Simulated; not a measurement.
# A point defect in CuI (Marshite): I vacancy, part 3 of 3

What does an I vacancy cost in CuI (Marshite), and how do its neighbours move? It is set in a cell of 8 host atoms.

DFT PBE, scalar-relativistic, plane waves, PAW. The steps go on from the part before.

### Step 8. The log goes on: I vacancy (site a), charge +0, atoms relaxed at the host's cell, started again with a moment of 3 muB

The COD entry's cell or inner coordinates are ideal or old and differ from later refinements, so a difference from it is no clean test against experiment.

Output, continued:

```text
SCF iter   8: F=-49037.609082 eV  HF=-49037.609082 eV  |F-HF|=4.22e-10  |Δ(HF+E_count)|=  9.90e-10  Δρ=4.77e-7 (↑4.77e-7 ↓1.81e-7)  dr2=2.17e-10  dr2_m=2.06e-10  M=0.251 μB ∫|m|=0.257 μB  β_m=0.71  ethr=1.00e-12  ⟨swp⟩=5.0  Hψ=5877  notcnv=0
SCF iter   9: F=-49037.609082 eV  HF=-49037.609082 eV  |F-HF|=2.11e-10  |Δ(HF+E_count)|=  9.09e-10  Δρ=1.52e-7 (↑1.52e-7 ↓1.32e-7)  dr2=2.66e-10  dr2_m=1.34e-11  M=0.251 μB ∫|m|=0.257 μB  ethr=1.00e-12  ⟨swp⟩=5.1  Hψ=6068  notcnv=0
the starting moments were not kept: the SCF closed with an absolute magnetisation of 2.5e-1 μB, where they sum to 3 μB in size (4 sites). That is at most 0.1 of that sum.
SCF 2 converged in 9 iterations: F = -49037.609082 eV  dr2 = 2.66e-10
relax step   2: F+E_penalty+E_count = -49037.60908221 eV  Δ(F+E_penalty+E_count) = -1.664e-6 eV  max|allowed force component| = 2.093e-2 eV/Å  Δτ_max = 0.0000 Å  (9 SCF iters, accepted)
SCF converged after 9 iterations
Magnetization: 0.2510 μB (63.6255 up, 63.3745 down)
Absolute magnetization: 0.2592 μB (∫|ρ↑−ρ↓|, with the PAW one-centre terms)
Spin contamination: 0.0003 ħ² per cell (⟨S²⟩ above its minimum at these occupations)
Per-site moments (μB) at R_I (Å): [(0.026059264146154035, 1.0442420037562585), (0.026771506803382143, 1.0429467121546125), (0.026861353593394147, 1.0429467121546125), (0.006627572035521656, 1.067652564318563), (0.01527766539307774, 1.047861444905007), (0.015250926124755529, 1.0488090308771516), (0.010686229183948516, 1.048344004828021)]
Free energy (F): -49037.609082 eV
Harris-Foulkes:  -49037.609082 eV  (|F-HF|=2.11e-10)
Internal energy: -49037.608194 eV  (E = F + TS)
E sigma→0 (E₀):  -49037.608638 eV
Entropy (-TS):   -0.000888 eV (-0.127 meV/atom)
Fermi energy:    7.129360 eV
--- Per-component energies (eV) ---
  E_band       = -3399.888322
  E_kinetic    = 1770.761316
  E_local      = -34484.434134  (includes V_loc(G=0)·N_el)
  E_nonlocal   = 1333.994965
  E_hartree    = 15975.749993
  E_xc         = -734.633167
  E_vxc        = -837.672975  (∫ρ·V_xc dr)
  E_paw        = -21142.242183  (= ΣΔE_a)
  E_vpaw       = -3134.038882  (= ΣTr[D̂ρ^β])
  E_aug_tail   = 0.001174  (compensation charges beyond the density's cutoff)
  E_ewald      = -11756.806160
  E_smearing   = -0.000888  (= −TS)
  E_closure    = -0.000000  (closes the sum)
  Σ components = -49037.609082   (vs F -49037.609082, Δ=0.00e0)
--- Forces (eV/Å), atoms counted from 1 ---
  atom   1  Cu     0.01322117     0.00303076     0.00072856
  atom   2  Cu    -0.00109200    -0.00063355    -0.00624533
  atom   3  Cu     0.01649567     0.00055913     0.01257091
  atom   4  Cu    -0.00475754    -0.00388880     0.00065980
  atom   5  I     -0.00931619    -0.00016505     0.02093215
  atom   6  I      0.00401851    -0.00487223    -0.00858690
  atom   7  I     -0.01857590     0.00596534    -0.02006439
  max |Σ_I F_I| component: 6.28e-6 eV/Å
--- Band table (eV; the first three rows and the last of 16) ---
  k-point 0 ↑: bands = ["-105.8705", "-105.8642", "-105.8548", "-105.3280", "-63.3077", "-63.3023", "-63.2920", "-63.2842", "-63.2570", "-63.2495", "-63.2475", "-63.2390", "-63.2301", "-62.7675", "-62.7350", "-62.7333", "-39.8989", "-39.8881", "-39.8874", "-39.8817", "-39.8771", "-39.8715", "-39.8506", "-39.8406", "-39.8347", "-39.7830", "-39.7807", "-39.7755", "-39.7731", "-39.7695", "-39.7671", "-8.1067", "-7.4594", "-7.4530", "0.1553", "0.3391", "0.3449", "1.5532", "1.9301", "1.9390", "2.3455", "2.3532", "2.5355", "2.7762", "3.4413", "3.4435", "3.5260", "3.9848", "3.9964", "4.0148", "4.1706", "4.1740", "4.2524", "4.2724", "4.2760", "4.4242", "4.4357", "4.5970", "4.6005", "4.9351", "5.0763", "5.3442", "5.3592", "5.3624", "7.0575", "8.8999", "8.9066", "8.9566", "10.0120", "10.0243", "11.0527", "12.9149", "12.9267", "13.2020", "13.3570", "13.3708", "13.9712", "14.4177"]
  k-point 1 ↑: bands = ["-105.8705", "-105.8642", "-105.8548", "-105.3280", "-63.3077", "-63.3023", "-63.2920", "-63.2842", "-63.2570", "-63.2495", "-63.2475", "-63.2390", "-63.2301", "-62.7675", "-62.7350", "-62.7333", "-39.8989", "-39.8881", "-39.8874", "-39.8817", "-39.8771", "-39.8715", "-39.8506", "-39.8406", "-39.8347", "-39.7830", "-39.7807", "-39.7755", "-39.7731", "-39.7695", "-39.7671", "-7.9162", "-7.6712", "-7.4514", "0.3119", "0.4440", "0.5082", "1.2610", "1.8054", "1.9685", "2.0811", "2.1424", "2.4507", "2.8919", "3.3786", "3.4941", "3.5542", "3.8450", "3.9653", "4.0286", "4.0621", "4.0740", "4.1692", "4.2967", "4.3442", "4.4246", "4.5072", "4.5251", "4.5546", "4.6864", "4.8386", "4.9731", "5.4278", "7.1239", "7.9559", "9.0980", "9.2909", "9.9923", "10.1536", "10.6210", "11.1949", "11.7559", "12.1848", "12.2909", "12.6486", "12.7990", "13.1549", "13.2735"]
  k-point 2 ↑: bands = ["-105.8705", "-105.8642", "-105.8548", "-105.3280", "-63.3077", "-63.3023", "-63.2920", "-63.2842", "-63.2570", "-63.2495", "-63.2475", "-63.2390", "-63.2301", "-62.7675", "-62.7350", "-62.7333", "-39.8989", "-39.8881", "-39.8874", "-39.8817", "-39.8771", "-39.8715", "-39.8506", "-39.8406", "-39.8347", "-39.7830", "-39.7807", "-39.7755", "-39.7731", "-39.7695", "-39.7671", "-7.9203", "-7.6621", "-7.4565", "0.3092", "0.4488", "0.5071", "1.2591", "1.8115", "1.9603", "2.0858", "2.1443", "2.4469", "2.8924", "3.3797", "3.4962", "3.5519", "3.8440", "3.9709", "4.0220", "4.0613", "4.0699", "4.1712", "4.2972", "4.3463", "4.4284", "4.5088", "4.5213", "4.5553", "4.6846", "4.8369", "4.9750", "5.4293", "7.1241", "7.9488", "9.1027", "9.2924", "9.9821", "10.1611", "10.6085", "11.1898", "11.7630", "12.1792", "12.3002", "12.6537", "12.8058", "13.1603", "13.2732"]
  k-point 7 ↓: bands = ["-105.8592", "-105.8514", "-105.8419", "-105.3194", "-63.2996", "-63.2944", "-63.2770", "-63.2703", "-63.2423", "-63.2357", "-63.2299", "-63.2261", "-63.2203", "-62.7562", "-62.7287", "-62.7259", "-39.8947", "-39.8849", "-39.8814", "-39.8758", "-39.8720", "-39.8664", "-39.8473", "-39.8356", "-39.8298", "-39.7809", "-39.7785", "-39.7733", "-39.7708", "-39.7672", "-39.7647", "-7.6797", "-7.6358", "-7.6275", "-1.0139", "0.9972", "1.2374", "1.2390", "1.6142", "1.6239", "2.4261", "2.4317", "2.6844", "2.9662", "3.3760", "3.4886", "3.4913", "3.6476", "3.8642", "3.8667", "4.1480", "4.1570", "4.2604", "4.2667", "4.3073", "4.3874", "4.3931", "4.4459", "5.1614", "5.1662", "5.3199", "5.3897", "5.3936", "7.1107", "8.2976", "8.3413", "8.3434", "9.8696", "11.1133", "11.1208", "11.5641", "11.9314", "12.4213", "12.4259", "12.5773", "12.5880", "13.0413", "14.1465"]
--- Relaxed structure (2 steps of the walk, 2 accepted, 0 SCFs on fresh bases) ---
  F+E_penalty+E_count = -49037.60908221 eV   max|allowed force component| = 2.093e-2 eV/Å
  atoms:
    - { symbol: Cu, position: [0.37459061609999994, 0.32528962619999996, 0.32310686879999995] }
    - { symbol: Cu, position: [0.6698693461, 0.6198999680999999, 0.3244703122] }
    - { symbol: Cu, position: [0.6684768572999998, 0.3253833467999999, 0.6182406198999999] }
    - { symbol: Cu, position: [0.23243846919999994, 0.7614433367999999, 0.7612436875999999] }
    - { symbol: I, position: [0.4989128186999999, 0.49772372039999996, 0.9631885317999999] }
    - { symbol: I, position: [0.49672672139999996, 0.9641023029999999, 0.4952122158999999] }
    - { symbol: I, position: [0.031170179699999998, 0.49646104599999996, 0.49494950899999995] }
--- Löwdin populations: 7 sites ---
  site symbol       q [e]    m [muB]
     0     Cu     18.5804     0.0260
     1     Cu     18.5827     0.0279
     2     Cu     18.5841     0.0281
     3     Cu     18.6914     0.0028
     4      I     17.2219     0.0272
     5      I     17.2230     0.0271
     6      I     17.2177     0.0192
  spilling = 0.007078 (of n_electrons = 127.000000)
```

Run time: 38 s. Hardware: 2 threads of Arm Neoverse V1, shared host; peak memory 0.67 GiB.

Relaxation path:

| step | energy from step 1 (eV/cell) | largest force component (eV/Å) |
| --- | --- | --- |
| 1 | 0.0000 | 0.0210 |
| 2 | 0.0000 | 0.0209 |

Step 1 is the start. Step 2 solves the same geometry again.

The cell's moment is 0.25 μB; within the atoms' spheres the largest parts sit on no single atom.

The maps below use the cell's axes, with the origin moved to put the defect at the centre.

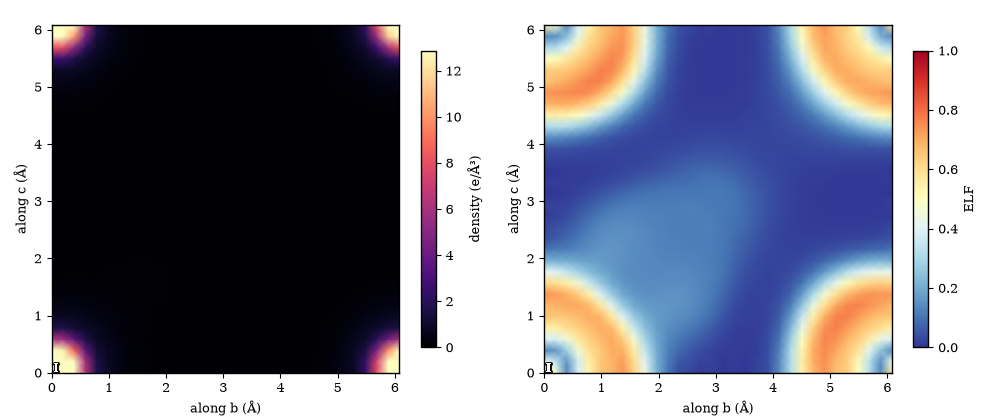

Density (left) and ELF (right) in a lattice plane of the grid's cell (edges 6.08 and 6.08 Å, at 0.547 of the third edge), which holds I. Only atoms in the plane are labelled; the density scale stops at 12.87 e/Å³. Both are smooth fields of the valence electrons: close to the nuclei they are not physical.

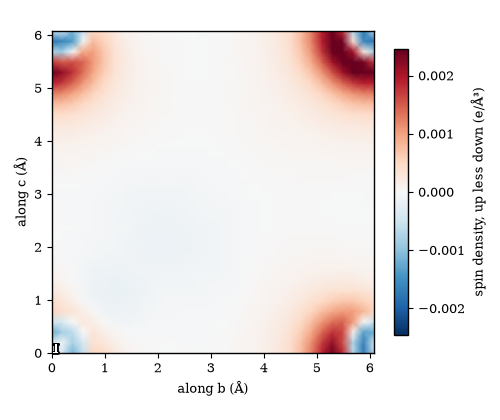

Spin density in a lattice plane of the grid's cell (edges 6.08 and 6.08 Å, at 0.547 of the third edge), which holds I.

Maxima of ELF outside the ion cores: 0.77 beside I, off the lines to its neighbours, 1.3 Å from I.

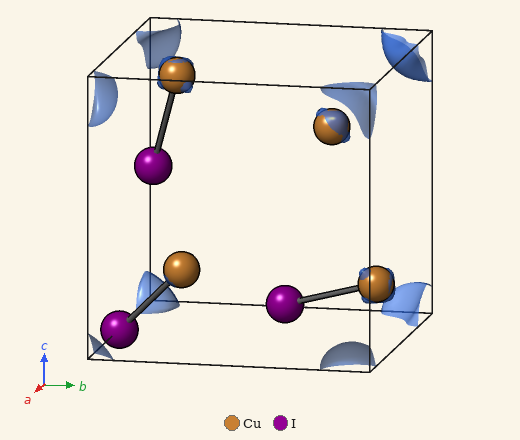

Surfaces of spin density at ±0.010 e/Å³ (blue: more up, orange: more down), with the defect at the middle of the cell.

Both starts end within 3 meV of each other, with 0.25 and 0.25 μB.

### Step 9. Energies of the defect

| charge | E(defect cell) - E(host) (eV) | formation energy (eV) | moment over the host's (μB) | largest move (Å) | neighbours |
| --- | --- | --- | --- | --- | --- |
| 0 | 7515.711 | 2.80 | 0.25 | 1.03 | 1 Cu at 2.49 Å |

Atoms are taken from and returned to the elements' standard states: I -7512.908 eV an atom at this level.

### Step 10. Outcome

The summary covers parts 1 to 3.

| quantity | value |
| --- | --- |
| formation energy, neutral | 2.80 eV |
| moment, neutral | 0.25 μB |
| nearest atoms after relaxation, one image of each, neutral | 1 Cu at 2.49 Å |

The neutral defect costs 2.80 eV against the elements. That is the I-rich limit, where a vacancy costs most; where I is scarce it costs less. The neutral defect changes the cell's moment by 0.25 μB (a fraction, from partly filled bands of the small cell). With 8 host sites the defect feels its images, so energies are good to tenths of an eV at best. Other minima may exist. Where the defect's electrons or holes spill into a band, band filling in so small a cell adds more. Starting moments were lost in some runs. Spin-orbit coupling is left out for I.
